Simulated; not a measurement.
**MoIr3: a Ir atom hops into a vacancy**

Aim: the barrier for Ir13 to jump 2.71 Å into the empty Ir site beside it, in a 1×1×2 supercell of MoIr3 with one Ir atom removed. The band relaxes its own ends first.

Program: an electronic-structure code. Level of theory: DFT PBE, plane waves, PAW, scalar-relativistic, no spin polarisation. These are calculated values, not measurements.

## (1) The system as given

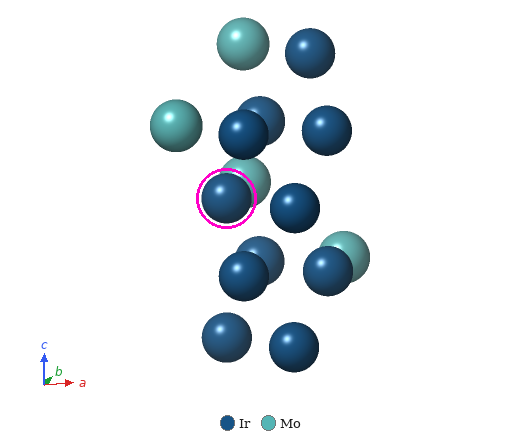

The starting structure, seen slightly off an axis (iridium blue, molybdenum teal). Each atom of the cell is drawn once, at one copy chosen for all pictures, so bonds across the cell's faces may be missing. Ringed: Ir13.

The empty site lies at (2.72, 6.29, 7.64) Å, and Ir13 starts at (1.35, 3.95, 7.62) Å. All atoms were shaken by about 0.02 Å to break the symmetry.

Coordinates:

```xyz
15
Lattice="2.7315 4.7311 0.0000 -2.7315 4.7311 0.0000 0.0000 0.0000 8.7317" Properties=species:S:1:pos:R:3 pbc="T T T"
Ir   -0.0258    7.9113    1.1157
Ir   -1.3540    3.9297    3.2780
Ir   -1.3769    5.5032    1.0964
Ir   -0.0209    1.5812    3.2582
Ir    1.3763    5.5004    1.0969
Ir    1.3783    3.9347    3.2840
Mo    0.0133    3.1347    1.1059
Mo   -0.0044    6.3084    3.2557
Ir    0.0028    7.8915    5.4399
Ir   -1.3338    3.9469    7.6141
Ir   -1.3632    5.5417    5.4463
Ir    1.3557    5.4951    5.4633
Ir    1.3549    3.9480    7.6214
Mo    0.0131    3.1279    5.4400
Mo    0.0399    6.3268    7.6911
```

## (2) Relaxing the ends and the band

crystal.atoms is the first end and neb.final_atoms the second, which differs in Ir13 alone.

input.yaml reads:

```yaml
crystal:
  lattice:
    - [2.731531, 4.731149, 0.0]
    - [-2.731531, 4.731149, 0.0]
    - [0.0, 0.0, 8.73174]
  atoms:
    - { symbol: Ir, position: [0.83136259, 0.84080045, 0.12777431] }
    - { symbol: Ir, position: [0.16746064, 0.66313688, 0.37541695] }
    - { symbol: Ir, position: [0.32955262, 0.8336397, 0.12556738] }
    - { symbol: Ir, position: [0.16327016, 0.17093166, 0.37314493] }
    - { symbol: Ir, position: [0.83322605, 0.3293769, 0.12562359] }
    - { symbol: Ir, position: [0.66811174, 0.16353991, 0.3761044] }
    - { symbol: Mo, position: [0.33371142, 0.32885885, 0.12665108] }
    - { symbol: Mo, position: [0.66587894, 0.66750614, 0.37285773] }
    - { symbol: Ir, position: [0.83450017, 0.83349268, 0.62300165] }
    - { symbol: Ir, position: [0.17297569, 0.66126643, 0.87200701] }
    - { symbol: Ir, position: [0.33613061, 0.8351825, 0.62373801] }
    - { symbol: Ir, position: [0.82889643, 0.33257003, 0.62568666] }
    - { symbol: Ir, position: [0.6652486, 0.16923133, 0.87284081] }
    - { symbol: Mo, position: [0.33295775, 0.32817289, 0.62301565] }
    - { symbol: Mo, position: [0.67592283, 0.66133194, 0.88081714] }
kpoints:
  mp_grid: { grid: [3, 3, 2] }
magnetization:
  spin_polarized: false
scf:
  occupations: { method: gaussian, width: 0.1 }
hamiltonian:
  pseudopotentials: { kind: paw }
  xc: pbe
basis:
  ecutwfc: 420
neb:
  images: 5
  relax_end_points: true
  climbing: true
  f_tol: 0.1
  max_iterations: 40
  order_check: false
  final_atoms:
    - { symbol: Ir, position: [0.83136259, 0.84080045, 0.12777431] }
    - { symbol: Ir, position: [0.16746064, 0.66313688, 0.37541695] }
    - { symbol: Ir, position: [0.32955262, 0.8336397, 0.12556738] }
    - { symbol: Ir, position: [0.16327016, 0.17093166, 0.37314493] }
    - { symbol: Ir, position: [0.83322605, 0.3293769, 0.12562359] }
    - { symbol: Ir, position: [0.66811174, 0.16353991, 0.3761044] }
    - { symbol: Mo, position: [0.33371142, 0.32885885, 0.12665108] }
    - { symbol: Mo, position: [0.66587894, 0.66750614, 0.37285773] }
    - { symbol: Ir, position: [0.83450017, 0.83349268, 0.62300165] }
    - { symbol: Ir, position: [0.17297569, 0.66126643, 0.87200701] }
    - { symbol: Ir, position: [0.33613061, 0.8351825, 0.62373801] }
    - { symbol: Ir, position: [0.82889643, 0.33257003, 0.62568666] }
    - { symbol: Ir, position: [1.16271445, 0.16700417, 0.87460714] }
    - { symbol: Mo, position: [0.33295775, 0.32817289, 0.62301565] }
    - { symbol: Mo, position: [0.67592283, 0.66133194, 0.88081714] }
```

On the command line:

```console
> dft run input.yaml --threads 4 --pin off --max-ram 8192MiB --backend cpu --events-out ev --progress --plain --runs-dir out
```

Log (excerpt; [...] marks lines left out):

```text
Warning: neb: disabling space-group detection — the band's intermediate images generally break the endpoint symmetry, so no spatial operation reduces the k-mesh or symmetrises the density, except that a semilocal band can use its path's symmetry ahead of convergence; time reversal is [...]
Warning: RAYON_NUM_THREADS=4 ignored (pool sized by the plan → 4); use --threads N
[...]
Pseudopotentials: kind: paw
Pseudopotential: Ir, paw, valence charge 17, recommended cutoff 420 eV (normal), Ir.paw
Pseudopotential: Mo, paw, valence charge 14, recommended cutoff 420 eV (normal), Mo.paw
Functional definition: PBE
[...]
parallel-image band execution: 4 concurrent image workers
NEB image 0
Crystal: 15 atoms, lattice volume = 225.685 Å³
Basis set: ecut = 420 eV, 4367 PW (Γ), exchange–correlation on 80×80×120 points (8 copies of the dense FFT grid, shifted against one another)
Bands: 146, of which v1, the nominal top of the filled ones, is band 122 counted from 1 (121 counted from 0)
Symmetry: 1 space group operations
k-points: 10 of 18 (time reversal used)
[...]
SCF iter   1: F=—  HF=-151115.146214 eV  |F-HF|=—  |Δ(HF+E_count)|=         —  Δρ=1.29e-2  dr2=6.37e-1  ethr=1.77e-3  ⟨swp⟩=5.9  Hψ=4890  notcnv=0  defer=1
[...]
NSCF: frozen V_eff on 10 k-points
NEB image 6
[...]
NSCF: frozen V_eff on 10 k-points
NEB end point (image 0): max|allowed force component| = 1.235e0 eV/Å (the criterion of neb.relax_end_points is 2.000e-2)
NEB end point (image 6): max|allowed force component| = 1.136e0 eV/Å (the criterion of neb.relax_end_points is 2.000e-2)
NEB image 0, for its relaxation
[...]
NEB image 0, for its relaxation
[...]
NEB image 0, for its relaxation
SCF iter   1: F=—  HF=-151115.540822 eV  |F-HF|=—  |Δ(HF+E_count)|=         —  Δρ=8.64e-3  dr2=2.43e-1  ethr=7.82e-4  ⟨swp⟩=5.0  Hψ=3322  notcnv=0  defer=95
[...]
```

## (3) The output, continued

Output, continued (excerpt; [...] marks lines left out):

```text
SCF iter   2: F=—  HF=-151115.521517 eV  |F-HF|=—  |Δ(HF+E_count)|=   1.93e-2  Δρ=5.07e-3  dr2=9.00e-2  ethr=1.00e-4  ⟨swp⟩=1.0  Hψ=1680  notcnv=0  defer=96
[...]
NEB image 0, for its relaxation
[...]
NEB image 0, for its relaxation
[...]
NEB image 0
[...]
NSCF: frozen V_eff on 10 k-points
NEB end point (image 0): relaxed in 33 SCF iterations, 0.389382 eV lower, largest move of an atom 0.100 Å; not tested for a saddle point
NEB image 6, for its relaxation
[...]
NEB image 6, for its relaxation
[...]
NEB image 6, for its relaxation
[...]
NEB image 6, for its relaxation
[...]
NEB image 6, for its relaxation
[...]
NEB image 6
[...]
SCF iter   1: F=—  HF=-151115.512397 eV  |F-HF|=—  |Δ(HF+E_count)|=         —  Δρ=5.90e-7  dr2=1.14e-9  ethr=1.00e-12  ⟨swp⟩=4.2  Hψ=5664  notcnv=0
[...]
```

## (4) The output, continued

The log, continued (excerpt; [...] marks lines left out):

```text
SCF iter   2: F=-151115.512493 eV  HF=-151115.512493 eV  |F-HF|=2.62e-10  |Δ(HF+E_count)|=   9.57e-5  Δρ=3.54e-7  dr2=6.86e-10  ethr=1.00e-12  ⟨swp⟩=2.0  Hψ=2683  notcnv=0
[...]
NSCF: frozen V_eff on 10 k-points
NEB end point (image 6): relaxed in 33 SCF iterations, 0.321183 eV lower, largest move of an atom 0.114 Å; not tested for a saddle point
NEB image 1
[...]
NEB image 2
[...]
NEB image 3
[...]
NEB image 4
[...]
NEB image 5
[...]
SCF iter   8: F=-151114.560531 eV  HF=-151114.560531 eV  |F-HF|=1.07e-8  |Δ(HF+E_count)|=   2.48e-8  Δρ=2.30e-6  dr2=3.06e-8  ethr=4.12e-11  ⟨swp⟩=4.0  Hψ=4420  notcnv=0
[...]
NEB iter   1: max|band force component| = 4.370e0 eV/Å  barrier→ = 4.3176 eV  barrier← = 4.3176 eV  Δτ_max = 0.1969 Å  (68 SCF iters)
[...]
    - { symbol: Ir, position: [0.8259624744739521, 0.3476623828392652, 0.1409198716008768] }
    - { symbol: Ir, position: [0.6675552234073368, 0.1628536917828164, 0.3750088096377186] }
    - { symbol: Mo, position: [0.3398030263783886, 0.31996319289032443, 0.11923238613990528] }
    - { symbol: Mo, position: [0.657571920264778, 0.6844602953571378, 0.3750089470320716] }
    - { symbol: Ir, position: [0.824940064001949, 0.8500160627474104, 0.632857865156753] }
    - { symbol: Ir, position: [0.2080308157450401, 0.5834828387689883, 0.8750082626330303] }
    - { symbol: Ir, position: [0.32466049513775946, 0.8499990639228618, 0.6328385813321222] }
    - { symbol: Ir, position: [0.8259619515841196, 0.3476636144268811, 0.6090972538946842] }
    - { symbol: Ir, position: [0.9256525822246082, 0.1483163885838819, 0.8750088694838843] }
    - { symbol: Mo, position: [0.3398029508931676, 0.31996354646504066, 0.6307851953980329] }
    - { symbol: Mo, position: [0.6593921435966785, 0.6807399879754676, 0.8750082169427875] }
```

Run time: 1.7 min. Hardware: 4 threads of AMD EPYC 9R45 (Zen 5), shared host; peak memory 2.2 GiB.

## (5) The band, image by image

The 5 inner images lie between the fixed ends 0 and 6. Energy is taken from image 0, and the path length is the program's own coordinate along the band.

| image | path (Å) | energy (eV) | Ir13 x y z (Å) | band force (eV/Å) |
| --- | --- | --- | --- | --- |
| 0 | 0.000 | 0.0000 | 1.40 3.98 7.64 | - |
| 1 | 0.477 | 0.5452 | 1.59 4.33 7.64 | 0.021 |
| 2 | 0.954 | 1.8959 | 1.83 4.71 7.64 | 0.033 |
| 3* | 1.432 | 2.6451 | 2.12 5.08 7.64 | 0.069 |
| 4 | 1.909 | 1.8948 | 2.30 5.52 7.64 | 0.037 |
| 5 | 2.387 | 0.5444 | 2.51 5.92 7.64 | 0.020 |
| 6 | 2.863 | 0.0000 | 2.72 6.26 7.64 | - |

The star marks the climbing image.

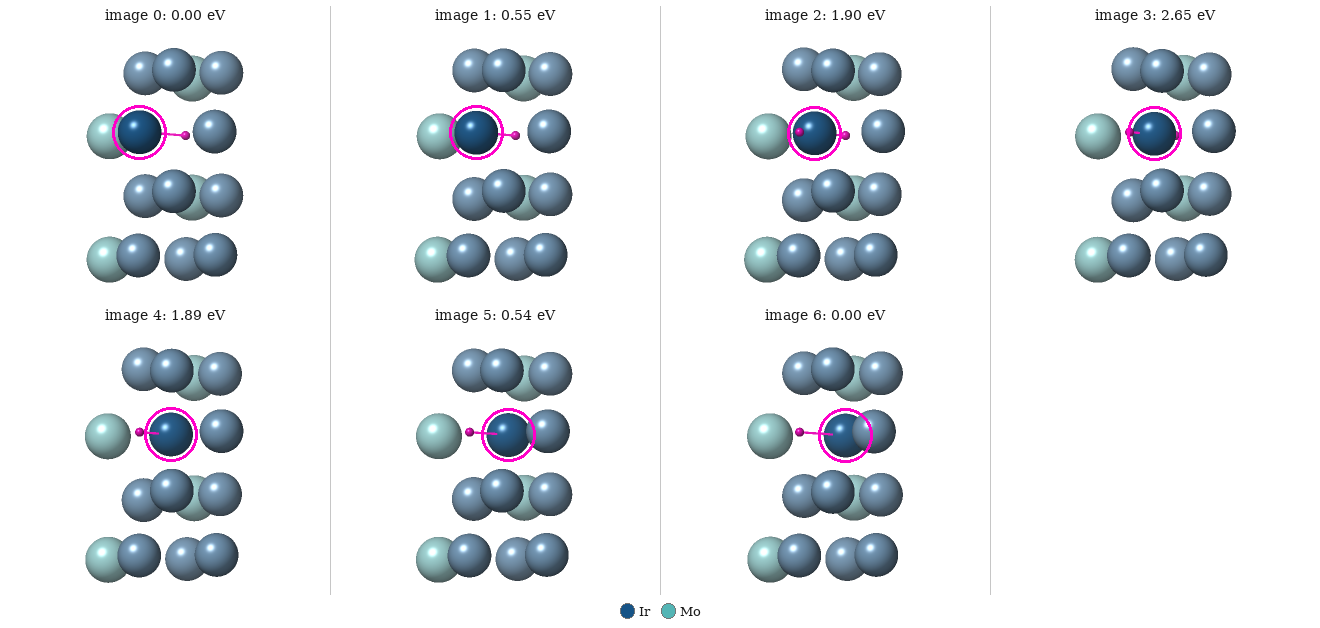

The images of the last band, seen from a free direction. Ringed: Ir13. The magenta line is the track of the ringed atom over the whole band, with dots at its ends. Each atom of the cell is drawn once, at one copy chosen for all pictures, so bonds across the cell's faces may be missing; the others are paled.

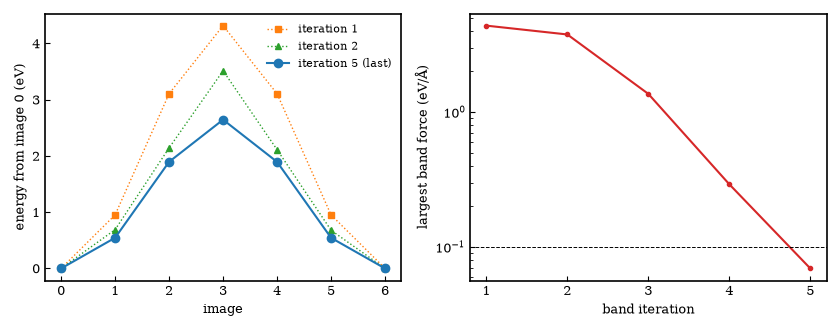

Left: energy of each image for early iterations and the last one (lines only join the points; early values far above the last band run off the scale). Right: the largest band force by iteration, with the threshold dashed.

How the highest energy settled:

| iteration | highest image above image 0 (eV) | largest band force (eV/Å) |
| --- | --- | --- |
| 1 | 4.3176 | 4.370 |
| 2 | 3.5153 | 3.759 |
| 3 | 2.8459 | 1.363 |
| 4 | 2.6599 | 0.291 |
| 5 | 2.6451 | 0.069 |

Positions of all images (Å):

```xyz
15
Lattice="2.732 4.731 0.000 -2.732 4.731 0.000 0.000 0.000 8.732" Properties=species:S:1:pos:R:3 pbc="T T T" image=0 dE=0.0000
Ir    0.004    7.900    1.057
Ir   -1.352    3.902    3.274
Ir   -1.371    5.552    1.079
Ir    0.004    1.549    3.274
Ir    1.378    5.552    1.079
Ir    1.359    3.902    3.274
Mo    0.004    3.095    1.015
Mo    0.004    6.283    3.274
Ir    0.004    7.900    5.491
Ir   -1.391    3.977    7.640
Ir   -1.371    5.552    5.469
Ir    1.378    5.552    5.469
Ir    1.398    3.978    7.640
Mo    0.004    3.094    5.533
Mo    0.004    6.293    7.640
15
Lattice="2.732 4.731 0.000 -2.732 4.731 0.000 0.000 0.000 8.732" Properties=species:S:1:pos:R:3 pbc="T T T" image=1 dE=0.5452
Ir   -0.007    7.919    1.041
Ir   -1.342    3.888    3.274
Ir   -1.407    5.573    1.037
Ir    0.009    1.546    3.274
Ir    1.340    5.547    1.182
Ir    1.369    3.895    3.274
Mo    0.049    3.103    1.019
Mo   -0.073    6.305    3.274
Ir   -0.007    7.919    5.507
Ir   -1.216    3.895    7.640
Ir   -1.407    5.573    5.511
Ir    1.340    5.547    5.366
Ir    1.588    4.328    7.640
Mo    0.049    3.103    5.530
Mo    0.000    6.332    7.640
15
Lattice="2.732 4.731 0.000 -2.732 4.731 0.000 0.000 0.000 8.732" Properties=species:S:1:pos:R:3 pbc="T T T" image=2 dE=1.8959
Ir   -0.032    7.923    1.038
Ir   -1.341    3.898    3.274
Ir   -1.431    5.566    1.032
Ir    0.012    1.556    3.274
Ir    1.327    5.550    1.223
Ir    1.372    3.910    3.274
Mo    0.054    3.108    1.037
Mo   -0.089    6.323    3.274
Ir   -0.032    7.923    5.510
Ir   -1.062    3.822    7.640
Ir   -1.431    5.566    5.517
Ir    1.327    5.550    5.326
Ir    1.830    4.706    7.640
Mo    0.054    3.108    5.512
Mo   -0.046    6.356    7.640
15
Lattice="2.732 4.731 0.000 -2.732 4.731 0.000 0.000 0.000 8.732" Properties=species:S:1:pos:R:3 pbc="T T T" image=3 dE=2.6451
Ir   -0.068    7.924    1.023
Ir   -1.339    3.926    3.274
Ir   -1.435    5.557    1.023
Ir    0.017    1.571    3.274
Ir    1.306    5.553    1.230
Ir    1.379    3.929    3.274
Mo    0.054    3.121    1.041
Mo   -0.073    6.349    3.274
Ir   -0.068    7.924    5.526
Ir   -1.026    3.745    7.640
Ir   -1.435    5.557    5.526
Ir    1.306    5.553    5.318
Ir    2.123    5.081    7.640
Mo    0.054    3.121    5.508
Mo   -0.058    6.340    7.640
15
Lattice="2.732 4.731 0.000 -2.732 4.731 0.000 0.000 0.000 8.732" Properties=species:S:1:pos:R:3 pbc="T T T" image=4 dE=1.8948
Ir   -0.074    7.916    1.032
Ir   -1.316    3.942    3.275
Ir   -1.415    5.527    1.039
Ir    0.030    1.586    3.275
Ir    1.320    5.536    1.223
Ir    1.389    3.941    3.275
Mo    0.066    3.129    1.037
Mo   -0.058    6.376    3.275
Ir   -0.074    7.916    5.517
Ir   -1.110    3.738    7.641
Ir   -1.415    5.527    5.511
Ir    1.320    5.536    5.326
Ir    2.302    5.523    7.641
Mo    0.066    3.129    5.512
Mo   -0.065    6.322    7.641
15
Lattice="2.732 4.731 0.000 -2.732 4.731 0.000 0.000 0.000 8.732" Properties=species:S:1:pos:R:3 pbc="T T T" image=5 dE=0.5444
Ir   -0.068    7.892    1.038
Ir   -1.307    3.947    3.275
Ir   -1.399    5.506    1.042
Ir    0.042    1.596    3.275
Ir    1.329    5.527    1.182
Ir    1.396    3.949    3.275
Mo    0.068    3.135    1.019
Mo   -0.034    6.371    3.275
Ir   -0.068    7.892    5.512
Ir   -1.250    3.834    7.641
Ir   -1.399    5.506    5.508
Ir    1.329    5.527    5.367
Ir    2.509    5.921    7.641
Mo    0.068    3.135    5.530
Mo   -0.022    6.294    7.641
15
Lattice="2.732 4.731 0.000 -2.732 4.731 0.000 0.000 0.000 8.732" Properties=species:S:1:pos:R:3 pbc="T T T" image=6 dE=0.0000
Ir   -0.031    7.871    1.080
Ir   -1.324    3.949    3.275
Ir   -1.378    5.507    1.058
Ir    0.032    1.601    3.275
Ir    1.343    5.491    1.080
Ir    1.392    3.951    3.275
Mo    0.053    3.178    1.016
Mo    0.023    6.315    3.275
Ir   -0.031    7.871    5.470
Ir   -1.409    3.945    7.641
Ir   -1.378    5.507    5.492
Ir    1.343    5.490    5.470
Ir    2.717    6.260    7.641
Mo    0.053    3.178    5.534
Mo    0.015    6.310    7.641
```

## (6) Results

| quantity | value |
| --- | --- |
| relaxation of the ends | 0.389 eV lower, moves up to 0.10 Å; 0.321 eV lower, moves up to 0.11 Å |
| barrier forwards | 2.65 eV |
| barrier backwards | 2.65 eV |
| second end relative to first | 0.000 eV |
| highest image | 3 of 0 to 6, climbing |
| band iterations | 5 |

In words: Along this path the system climbs 2.65 eV from the first end (102 kT at 300 K), which at an assumed attempt frequency of 10^13 s⁻¹ means a rate near 10^-31 s⁻¹. The ends differ by 1 meV at most. The input switches the test of curvatures off, so the top was not shown to be a first-order saddle. The top still moved by 15 meV in the last iteration, which bounds the digits to trust. In 15 atoms the vacancy feels its images, and neither cell size nor mesh was tested.
